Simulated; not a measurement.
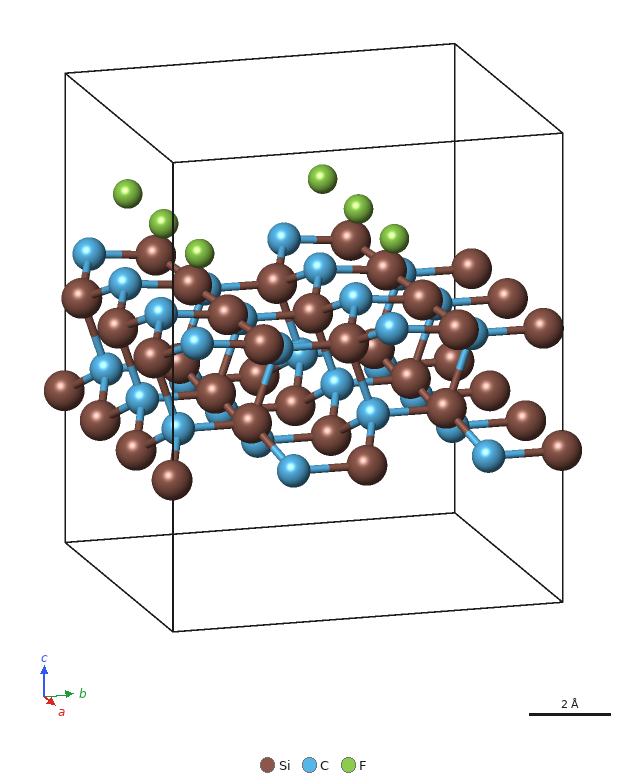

The input geometry (ball-and-stick view of the 3 × 2 repeat of the cell, with the vacuum cut short, seen slightly off an axis).

## Single-point calculation of Si₄C₄F (part 1 of 2)

Si₄C₄F (slab, 9 atoms in the cell), computed with DFT, PBE, plane waves, PAW, PAW set soft_1, spin-polarised.

The structure derives from an entry of the Crystallography Open Database. Figures and captions count atoms from 1; the log counts them from 0 in places.

### Input file
```yaml
crystal:
  lattice:
    - [3.0920147307, 0.0, 0.0]
    - [0.0, 5.073820934, 0.0]
    - [0.0, 0.0, 18.9686857406]
  atoms:
    - { symbol: Si, position: [0.0, 0.9954360513, 0.210873861] }
    - { symbol: C, position: [0.0, 0.6195639487, 0.210873861] }
    - { symbol: Si, position: [0.5, 0.4954360513, 0.2579297183] }
    - { symbol: C, position: [0.5, 0.1195639487, 0.2579297183] }
    - { symbol: Si, position: [0.5, 0.9936728425, 0.3565277208] }
    - { symbol: C, position: [0.5, 0.6250367734, 0.3569005386] }
    - { symbol: Si, position: [0.0, 0.4650509221, 0.3853429991] }
    - { symbol: C, position: [0.0, 0.1238202505, 0.3937376497] }
    - { symbol: F, position: [0.1666666667, 0.2904869172, 0.4787366287], spin: 1.0 }
  symmetry: { detect: false }
basis:
  ecutwfc: 420
  ecutrho_ratio: 6
kpoints:
  mp_grid: { grid: [9, 5, 1] }
hamiltonian:
  xc: pbe
  pseudopotentials: { kind: paw, paw: { folder: soft_1 } }
scf:
  occupations: { method: gaussian, width: 0.05 }
  algorithm: density_mixing
output:
  forces: true
  eigenvalues: true
magnetization:
  spin_polarized: true
efield:
  axis: 3
  dipole_correction: true
  ramp_width: 0.04
```

Machine: 2 threads of Intel Xeon (Granite Rapids), 32 GiB of memory available, shared host.

Command:
```bash
dft run input.yaml --threads 2 --pin off --max-ram 6144MiB --backend cpu --events-out ev --progress --plain --runs-dir out
```

### What the program printed
```
Engine: dft, x86_64-unknown-linux-gnu
Pseudopotentials: kind: paw
Pseudopotential: Si, paw, valence charge 4, recommended cutoff 420 eV (normal), [file]
Pseudopotential: C, paw, valence charge 4, recommended cutoff 420 eV (normal), [file]
Pseudopotential: F, paw, valence charge 7, recommended cutoff 420 eV (normal), [file]
Functional definition: PBE
  parameter kappa = 0.804
  parameter beta = 0.06672455060314922
  exchange = pbe_x(kappa = kappa, mu = beta*pi^2/3)
  correlation = pbe_c(beta = beta)
Crystal: 9 atoms, lattice volume = 297.587 Å³
Basis set: ecut = 420 eV, 5805 PW (Γ), exchange–correlation on 54×90×320 points (8 copies of the dense FFT grid, shifted against one another)
Bands: 29, of which v1, the nominal top of the filled ones, is band 20 counted from 1 (19 counted from 0)
Symmetry: 1 space group operations
k-points: 23 of 45 (time reversal used)
Non-local potential: Si, projectors of the file, l = 0: 2, l = 1: 2, l = 2: 1
Non-local potential: C, projectors of the file, l = 0: 2, l = 1: 2, l = 2: 1
Non-local potential: F, projectors of the file, l = 0: 2, l = 1: 2, l = 2: 1
PAW form: soft (Blöchl's): semilocal exchange-correlation on the pseudo side does not see the compensation charge
PAW one-centre angular grid: Si, 110 points (default); XC on 64 Gauss nodes
PAW one-centre angular grid: C, 110 points (default); XC on 64 Gauss nodes
PAW one-centre angular grid: F, 110 points (default); XC on 64 Gauss nodes
Initial density: superposition of atomic densities (neutral atoms: chi_scale 0, normalization atom)
Starting moments: Σ|m| = 1 μB on 1 of 9 sites
Initial wavefunctions: pseudopotential atomic-orbital guess
Functional: x = pbe(κ = 0.804, μ = 0.2195149727645171), c = pbe(β = 0.06672455060314922)
```

Time and hardware: the run behind this (9 atoms in its input) took 19 s on 2 threads of Intel Xeon 6975P-C (Granite Rapids). The machine was shared, so the time is rough. The program was a development build.
